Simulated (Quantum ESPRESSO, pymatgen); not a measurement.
# Lattice constants of TiO₂: measured and computed

Rutile (TiO₂), tetragonal, space group P4₂/mnm (No. 136); a = 4.592 Å and c = 2.957 Å, as measured (American Mineralogist 80, 448 (1995)). The cell and the atoms were relaxed at zero pressure with seven functionals in Quantum ESPRESSO.

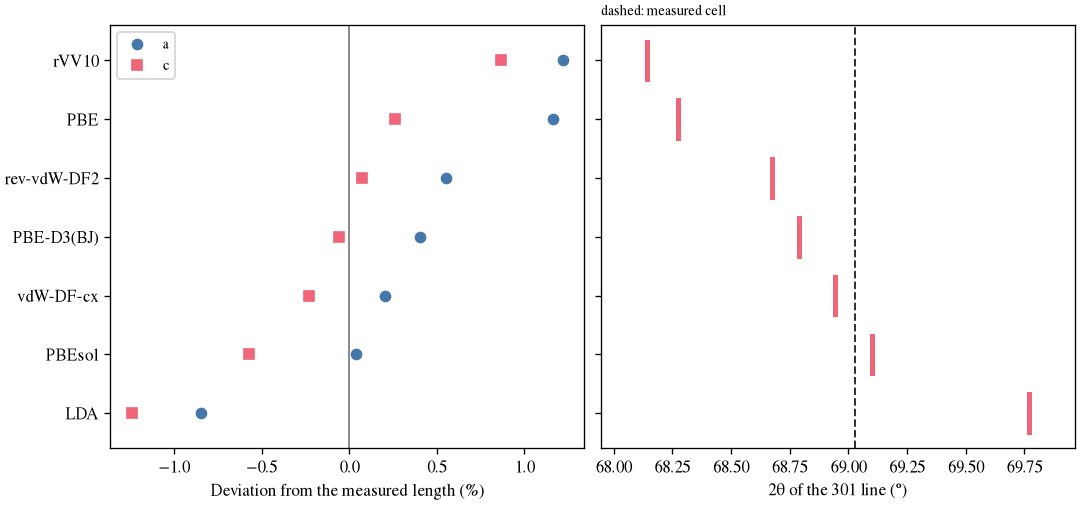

vdW-DF-cx comes closest to the measured volume (+0.2 %); LDA gives the smallest cell (−2.9 %) and rVV10 the largest (+3.3 %). LDA, PBEsol and PBE follow in their usual order: LDA binds most strongly, PBE least. The dispersion correction in PBE-D3(BJ) makes the cell's volume 1.8 % smaller than with PBE alone. In a powder pattern that matters: with Cu Kα₁ radiation (1.5406 Å) the (301) line stands at 69.03° for the measured cell and between 68.14° and 69.77° for the computed ones. The computed cells leave out thermal expansion and zero-point motion, which usually make a real cell slightly larger; it was measured at 300 K.

```
 functional  a (Å)  c (Å)  volume (%)
   measured  4.592  2.957            
        LDA  4.553  2.921        −2.9
     PBEsol  4.594  2.940        −0.5
  vdW-DF-cx  4.601  2.951        +0.2
 PBE-D3(BJ)  4.611  2.956        +0.7
rev-vdW-DF2  4.618  2.960        +1.2
        PBE  4.645  2.965        +2.6
      rVV10  4.648  2.983        +3.3
```

What the underlying runs cost (TiO2), on shared hosts:

| program | run | level | atoms | k-mesh | cutoff | hardware | wall time |
| --- | --- | --- | --- | --- | --- | --- | --- |
| pymatgen | X-ray powder pattern | – | – | – | – | 8 threads of Arm Neoverse V1 | 1.9 s |
| Quantum ESPRESSO's pw.x | cell relaxation | PBE | 6 | 6×6×9 | 544.2 eV | 8 MPI ranks of Arm Neoverse V1 | 52 s |
| Quantum ESPRESSO's pw.x | cell relaxation | PBEsol | 6 | 6×6×9 | 544.2 eV | 8 MPI ranks of Arm Neoverse V1 | 39 s |
| Quantum ESPRESSO's pw.x | cell relaxation | LDA | 6 | 6×6×9 | 544.2 eV | 8 MPI ranks of Arm Neoverse V1 | 39 s |
| Quantum ESPRESSO's pw.x | cell relaxation | PBE-D3(BJ) | 6 | 6×6×9 | 544.2 eV | 8 MPI ranks of Arm Neoverse V1 | 42 s |
| Quantum ESPRESSO's pw.x | cell relaxation | vdW-DF-cx | 6 | 6×6×9 | 544.2 eV | 8 MPI ranks of Arm Neoverse V1 | 60 s |
| Quantum ESPRESSO's pw.x | cell relaxation | rVV10 | 6 | 6×6×9 | 544.2 eV | 8 MPI ranks of Arm Neoverse V1 | 65 s |
| Quantum ESPRESSO's pw.x | cell relaxation | rev-vdW-DF2 | 6 | 6×6×9 | 544.2 eV | 8 MPI ranks of Arm Neoverse V1 | 66 s |

[This study's Quantum ESPRESSO runs used version 7.5.]
